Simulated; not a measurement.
# Relaxation around Zn on the Ga site in Ga₂O₃

Zn on the Ga site in Ga₂O₃, a crystal with space group C2/m: charge state +1, in a supercell of 120 atoms. The atoms were relaxed with r²SCAN.

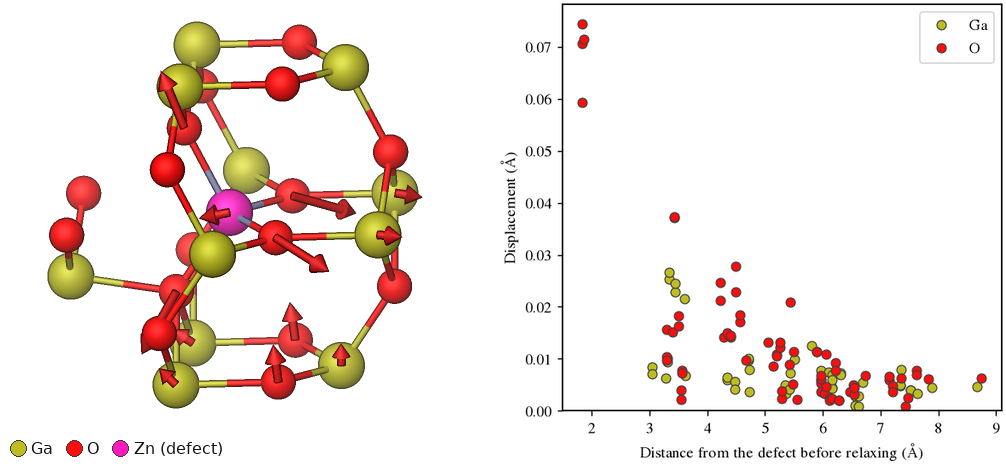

Left: the surroundings of the defect before relaxing, with arrows 20 times as long as the displacements. Right: how far each other atom moves.

The nearest neighbours of the Zn atom are four O. Their distance from it grows from 1.84 to 1.91 Å on average. The largest displacement of another atom is 0.07 Å; beyond 4.6 Å, half the shortest distance between a defect and its periodic image, no atom moves by more than 0.03 Å.

The run (relaxation of atoms, r2SCAN, ZnGa47O72, 120 atoms, charge +1, k-mesh 1×1×1, cutoff 500 eV) took 36 s on 1 × NVIDIA H100 80GB HBM3 with 6 threads of AMD EPYC 7R13 (Zen 3), shared host.
